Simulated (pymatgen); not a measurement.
# Simulated neutron powder pattern of Si

Si (space group Fd3̄m, No. 227), a = 5.427 Å. What is shown is a simulation from the crystal structure: neutrons of 1.594 Å, from 5° to 75°, kinematic theory, the atoms at rest. Lines under 1 % of the strongest are left out.

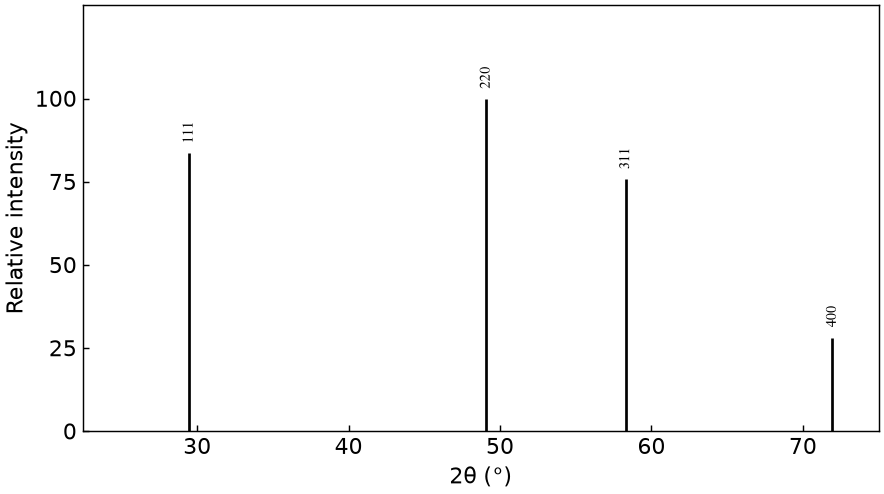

The highest line, (220), stands at 2θ = 49.09° (d = 1.919 Å). The next strongest, (111) at 29.47°, reaches 84 % of it. Towards low angles the pattern ends with (111) at 29.47°, from planes 3.133 Å apart. Four lines reach a fifth of the strongest: (111), (220), (311) and (400).

| 2θ (°) | d (Å) | hkl | planes | relative intensity |
| --- | --- | --- | --- | --- |
| 29.47 | 3.133 | 111 | 8 | 84 |
| 49.09 | 1.919 | 220 | 12 | 100 |
| 58.30 | 1.636 | 311 | 24 | 76 |
| 71.95 | 1.357 | 400 | 6 | 28 |

The crystal structure behind this run, an ordinary form of Si, was measured under non-ambient conditions.

The run (pymatgen, neutron powder pattern, Si) took 2.4 s on 1 thread of Arm Neoverse N1, shared host.
